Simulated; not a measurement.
# Cd: what the functional changes

Aim: hold the geometry of Cd and change the functional (LDA, PBEsol, r²SCAN), with LAPW and PAW, to see how pressure and electronic structure move. Some runs scale the volume too.

Method: DFT, scalar-relativistic, functionals as named in each step.

### Step 1. The system as given

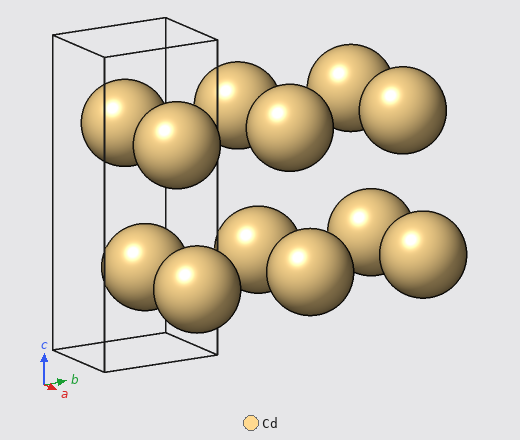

Start, viewed slightly off an axis; cadmium orange. 2×3×1 cells are drawn.

As a file:

```
CELL_PARAMETERS angstrom
2.97887 0.00000 0.00000
-1.48944 2.57978 0.00000
0.00000 0.00000 5.61765
ATOMIC_POSITIONS crystal
Cd 0.33333 0.66667 0.25000
Cd 0.66667 0.33333 0.75000
```

Atoms are numbered in the order of the input: Cd1, Cd2.

### Step 2. LDA, LAPW

input.yaml

```yaml
crystal:
  lattice:
    - [2.9788725081, 0.0, 0.0]
    - [-1.489436254, 2.5797792666, 0.0]
    - [0.0, 0.0, 5.61765]
  atoms:
    - { symbol: Cd, position: [0.3333333333, 0.6666666667, 0.25] }
    - { symbol: Cd, position: [0.6666666667, 0.3333333333, 0.75] }
kpoints:
  mp_grid: { grid: [14, 14, 7] }
  band_path:
    path:
      - [0.0, 0.0, 0.0]
      - [0.5, 0.0, 0.0]
      - [0.3333333333, 0.3333333333, 0.0]
      - [0.0, 0.0, 0.0]
      - [0.0, 0.0, 0.5]
      - [0.5, 0.0, 0.5]
      - [0.3333333333, 0.3333333333, 0.5]
      - [0.0, 0.0, 0.5]
      - [0.5, 0.0, 0.5]
    npoints: 5
scf:
  occupations: { method: fermi_dirac, width: 0.05 }
hamiltonian:
  xc: lda
  pseudopotentials: { kind: all_electron, lapw: { basis_error: 0.00025 } }
output:
  forces: true
  stress: true
  eigenvalues: true
```

Output, shortened:

```text
LAPW: plane waves up to 8.234 Å⁻¹, error target 2.5e-4 eV per atom; small_component_spin mean_spin; Cd in spheres of 1.489 Å, 20 of its electrons in bands, Dirac shells []
[...]
Pseudopotentials: kind: all_electron
Pseudopotential: Cd, LAPW, valence charge 20, Koelling and Harmon's equation, gaussian nucleus
Functional definition: SPW92
[...]
Crystal: 2 atoms, lattice volume = 43.171 Å³
Basis set: ecut = 258.31809760002636 eV, 399 PW (Γ), exchange–correlation at level 2
Bands: 24, of which v1, the nominal top of the filled ones, is band 20 counted from 1 (19 counted from 0)
Symmetry: 24 space group operations
Space group: P63/mmc (ITA 194), of the structure as read, at distance tolerance 3.5e-5 Å
k-points: 96 of 1372
[...]
SCF iter   1: F=—  HF=-304198.149511 eV  |F-HF|=—  |Δ(HF+E_count)|=         —  Δρ=1.37e-2  dr2=6.07e-2  ethr=1.51e-4  ⟨swp⟩=3.0  Hψ=15752  notcnv=0
[...]
SCF iter   8: F=-304197.990129 eV  HF=-304197.990129 eV  |F-HF|=1.23e-8  |Δ(HF+E_count)|=   1.84e-7  Δρ=7.83e-6  dr2=2.87e-8  ethr=2.24e-9  ⟨swp⟩=2.0  Hψ=6645  notcnv=0
[...]
NSCF: frozen V_eff on 41 k-points
SCF converged after 8 iterations
Free energy (F): -304197.990129 eV
[...]
E sigma→0 (E₀):  -304197.987104 eV
Entropy (-TS):   -0.006051 eV (-3.025 meV/atom)
Fermi energy:    15.456208 eV
[...]
--- Forces (eV/Å), atoms counted from 1 ---
  atom   1  Cd    -0.00000000    -0.00000000     0.00000000
  atom   2  Cd     0.00000000     0.00000000    -0.00000000
[...]
--- Stress (GPa, compression-positive) ---
       -4.663865       0.000000       0.000000
        0.000000      -4.663865       0.000000
        0.000000       0.000000      -3.518063
  P = ⅓ Tr σ = -4.2819 GPa (-42.819 kbar)
--- Band table (eV; the first three rows and the last of 96) ---
  k-point 0: bands = ["-87.3427", "-87.3416", "-48.4940", "-48.4743", "-48.4546", "-48.4546", "-48.4525", "-48.4525", "5.6145", "5.8824", "6.2663", "6.2663", "6.3180", "6.3180", "6.5502", "6.7998", "6.7998", "7.0567", "7.0567", "12.3589", "12.4146", "25.7273", "29.2676", "30.0066"]
[...]
```

Wall time 13 s (1 thread, shared host).

Read from it: pressure -4.28 GPa; no gap.

### Step 3. LDA, PAW

Changes to input.yaml since step 2:

```diff
@@ -26,3 +26,3 @@
   xc: lda
-  pseudopotentials: { kind: all_electron, lapw: { basis_error: 0.00025 } }
+  pseudopotentials: { kind: paw }
 output:
@@ -31 +31,2 @@
   eigenvalues: true
+  efg: { contact_densities: true }
```

Output, shortened:

```text
Cd: output.efg is read without spin–orbit coupling, which moves field gradients at and beside such atoms by some per cent and up to a factor of two; PAW files take it under magnetization.noncollinear and magnetization.spin_orbit
[...]
Pseudopotentials: kind: paw
Pseudopotential: Cd, paw, valence charge 20, recommended cutoff 420 eV (normal)
[... 1 set-up line as earlier in the session ...]
[...]
Crystal: 2 atoms, lattice volume = 43.171 Å³
Basis set: ecut = 420 eV, 835 PW (Γ)
Bands: 24, of which v1, the nominal top of the filled ones, is band 20 counted from 1 (19 counted from 0)
[... 2 set-up lines as earlier in the session ...]
k-points: 96 of 1372
[...]
SCF iter   1: F=—  HF=-16235.729418 eV  |F-HF|=—  |Δ(HF+E_count)|=         —  Δρ=9.84e-3  dr2=2.96e-2  ethr=1.77e-3  ⟨swp⟩=5.9  Hψ=9025  notcnv=0
[...]
Free energy (F): -16235.719747 eV
[...]
E sigma→0 (E₀):  -16235.716717 eV
Entropy (-TS):   -0.006060 eV (-3.030 meV/atom)
Fermi energy:    14.313325 eV
[...]
--- Forces (eV/Å), atoms counted from 1 ---
  atom   1  Cd    -0.00000000    -0.00000000     0.00000000
  atom   2  Cd     0.00000000     0.00000000    -0.00000000
[...]
--- Stress (GPa, compression-positive) ---
       -4.661415       0.000000       0.000000
        0.000000      -4.661415       0.000000
        0.000000       0.000000      -3.525968
  P = ⅓ Tr σ = -4.2829 GPa (-42.829 kbar)
--- PAW observables at the nuclei: V_zz in 10²¹ V/m², potentials from the cell's mean, atoms counted from 1 ---
  atom   1  Cd V_zz =    +7.418986   η = 0.0000   by run symmetry: allowed
            electrostatic potential = -7710.053937 V   contact ρ = 1031763.071921 e/Å³
  atom   2  Cd V_zz =    +7.418986   η = 0.0000   by run symmetry: allowed
            electrostatic potential = -7710.053937 V   contact ρ = 1031763.071921 e/Å³
--- Band table (eV; the first three rows and the last of 96) ---
[... band rows left out ...]
[...]
```

Wall time 3 s (1 thread, shared host).

This run gives: pressure -4.28 GPa; no gap; Vzz Cd1 7.42 (η = 0.00) (10²¹ V/m²).

### Step 4. PBEsol, LAPW

Changes to input.yaml since step 3:

```diff
@@ -25,4 +25,4 @@
 hamiltonian:
-  xc: lda
-  pseudopotentials: { kind: paw }
+  xc: pbesol
+  pseudopotentials: { kind: all_electron, lapw: { basis_error: 0.00025 } }
 output:
@@ -31,2 +31 @@
   eigenvalues: true
-  efg: { contact_densities: true }
```

Output, shortened:

```text
LAPW: plane waves up to 8.233 Å⁻¹, error target 2.5e-4 eV per atom; small_component_spin mean_spin; Cd in spheres of 1.489 Å, 20 of its electrons in bands, Dirac shells []
[...]
[... 2 set-up lines as earlier in the session ...]
Functional definition: PBEsol
[...]
Crystal: 2 atoms, lattice volume = 43.171 Å³
Basis set: ecut = 258.26545649484757 eV, 399 PW (Γ), exchange–correlation at level 2
Bands: 24, of which v1, the nominal top of the filled ones, is band 20 counted from 1 (19 counted from 0)
[... 2 set-up lines as earlier in the session ...]
k-points: 96 of 1372
[...]
SCF iter   1: F=—  HF=-304330.260681 eV  |F-HF|=—  |Δ(HF+E_count)|=         —  Δρ=1.43e-2  dr2=6.68e-2  ethr=1.66e-4  ⟨swp⟩=3.0  Hψ=15711  notcnv=0
[...]
SCF iter   8: F=-304330.118647 eV  HF=-304330.118647 eV  |F-HF|=1.19e-8  |Δ(HF+E_count)|=   1.49e-7  Δρ=8.28e-6  dr2=3.39e-8  ethr=2.03e-9  ⟨swp⟩=2.0  Hψ=6645  notcnv=0
[...]
NSCF: frozen V_eff on 41 k-points
SCF converged after 8 iterations
Free energy (F): -304330.118647 eV
[...]
E sigma→0 (E₀):  -304330.115602 eV
Entropy (-TS):   -0.006091 eV (-3.045 meV/atom)
Fermi energy:    15.670303 eV
[...]
--- Forces (eV/Å), atoms counted from 1 ---
  atom   1  Cd    -0.00000000    -0.00000000     0.00000000
  atom   2  Cd     0.00000000     0.00000000    -0.00000000
[...]
--- Stress (GPa, compression-positive) ---
       -1.362016       0.000000       0.000000
        0.000000      -1.362016       0.000000
        0.000000       0.000000      -1.617119
  P = ⅓ Tr σ = -1.4471 GPa (-14.471 kbar)
--- Band table (eV; the first three rows and the last of 96) ---
[... band rows left out ...]
[...]
```

It took 13 s on 1 thread, shared host.

Result: pressure -1.45 GPa; no gap.

### Step 5. PBEsol, PAW

Changes to input.yaml since step 4:

```diff
@@ -26,3 +26,3 @@
   xc: pbesol
-  pseudopotentials: { kind: all_electron, lapw: { basis_error: 0.00025 } }
+  pseudopotentials: { kind: paw }
 output:
@@ -31 +31,2 @@
   eigenvalues: true
+  efg: { contact_densities: true }
```

Output, shortened:

```text
Cd: output.efg is read without spin–orbit coupling, which moves field gradients at and beside such atoms by some per cent and up to a factor of two; PAW files take it under magnetization.noncollinear and magnetization.spin_orbit
[...]
[... 3 set-up lines as earlier in the session ...]
[...]
Crystal: 2 atoms, lattice volume = 43.171 Å³
Basis set: ecut = 420 eV, 835 PW (Γ), exchange–correlation on 40×40×80 points (8 copies of the dense FFT grid, shifted against one another)
Bands: 24, of which v1, the nominal top of the filled ones, is band 20 counted from 1 (19 counted from 0)
[... 2 set-up lines as earlier in the session ...]
k-points: 96 of 1372
[...]
Free energy (F): -16368.109096 eV
[...]
E sigma→0 (E₀):  -16368.106049 eV
Entropy (-TS):   -0.006094 eV (-3.047 meV/atom)
Fermi energy:    14.532263 eV
[...]
--- Forces (eV/Å), atoms counted from 1 ---
  atom   1  Cd    -0.00000000    -0.00000000     0.00000000
  atom   2  Cd     0.00000000     0.00000000    -0.00000000
[...]
--- Stress (GPa, compression-positive) ---
       -1.353352       0.000000       0.000000
        0.000000      -1.353352       0.000000
        0.000000       0.000000      -1.612024
  P = ⅓ Tr σ = -1.4396 GPa (-14.396 kbar)
--- PAW observables at the nuclei: V_zz in 10²¹ V/m², potentials from the cell's mean, atoms counted from 1 ---
  atom   1  Cd V_zz =    +7.503492   η = 0.0000   by run symmetry: allowed
            electrostatic potential = -7710.119413 V   contact ρ = 1034417.569854 e/Å³
  atom   2  Cd V_zz =    +7.503492   η = 0.0000   by run symmetry: allowed
            electrostatic potential = -7710.119413 V   contact ρ = 1034417.569854 e/Å³
--- Band table (eV; the first three rows and the last of 96) ---
[... band rows left out ...]
[...]
```

Run time: 3.1 s. Hardware: 1 thread, shared host.

In short: pressure -1.44 GPa; no gap; Vzz Cd1 7.50 (η = 0.00) (10²¹ V/m²).

### Step 6. PBEsol, LAPW, volume × 1.04

input.yaml

```yaml
crystal:
  lattice:
    - [3.0180726944, 0.0, 0.0]
    - [-1.5090363471, 2.6137276237, 0.0]
    - [0.0, 0.0, 5.6915749249]
  atoms:
    - { symbol: Cd, position: [0.3333333333, 0.6666666667, 0.25] }
    - { symbol: Cd, position: [0.6666666667, 0.3333333333, 0.75] }
kpoints:
  mp_grid: { grid: [14, 14, 7] }
scf:
  occupations: { method: fermi_dirac, width: 0.05 }
hamiltonian:
  xc: pbesol
  pseudopotentials: { kind: all_electron, lapw: { basis_error: 0.00025 } }
output:
  forces: true
  stress: true
  eigenvalues: true
```

Output, shortened:

```text
LAPW: plane waves up to 8.109 Å⁻¹, error target 2.5e-4 eV per atom; small_component_spin mean_spin; Cd in spheres of 1.509 Å, 20 of its electrons in bands, Dirac shells []
[...]
[... 3 set-up lines as earlier in the session ...]
[...]
Crystal: 2 atoms, lattice volume = 44.898 Å³
Basis set: ecut = 250.51582537281152 eV, 399 PW (Γ), exchange–correlation at level 2
Bands: 24, of which v1, the nominal top of the filled ones, is band 20 counted from 1 (19 counted from 0)
[... 1 set-up line as earlier in the session ...]
Space group: P63/mmc (ITA 194), of the structure as read, at distance tolerance 3.6e-5 Å
k-points: 96 of 1372
[...]
SCF iter   1: F=—  HF=-304330.222912 eV  |F-HF|=—  |Δ(HF+E_count)|=         —  Δρ=1.36e-2  dr2=6.39e-2  ethr=1.59e-4  ⟨swp⟩=3.0  Hψ=15706  notcnv=0
[...]
SCF iter   8: F=-304330.092718 eV  HF=-304330.092718 eV  |F-HF|=1.33e-8  |Δ(HF+E_count)|=   1.36e-7  Δρ=8.38e-6  dr2=3.65e-8  ethr=1.93e-9  ⟨swp⟩=2.0  Hψ=6646  notcnv=0
[...]
SCF converged after 8 iterations
Free energy (F): -304330.092718 eV
[...]
E sigma→0 (E₀):  -304330.089527 eV
Entropy (-TS):   -0.006382 eV (-3.191 meV/atom)
Fermi energy:    14.906299 eV
[...]
--- Forces (eV/Å), atoms counted from 1 ---
  atom   1  Cd     0.00000000     0.00000000     0.00000000
  atom   2  Cd    -0.00000000    -0.00000000    -0.00000000
[...]
--- Stress (GPa, compression-positive) ---
       -3.472940      -0.000000      -0.000000
       -0.000000      -3.472940       0.000000
       -0.000000       0.000000      -2.854930
  P = ⅓ Tr σ = -3.2669 GPa (-32.669 kbar)
--- Band table (eV; the first three rows and the last of 96) ---
[... band rows left out ...]
[...]
```

It took 11 s on 1 thread, shared host.

In short: pressure -3.27 GPa; no gap.

[end of part 1 of 2]
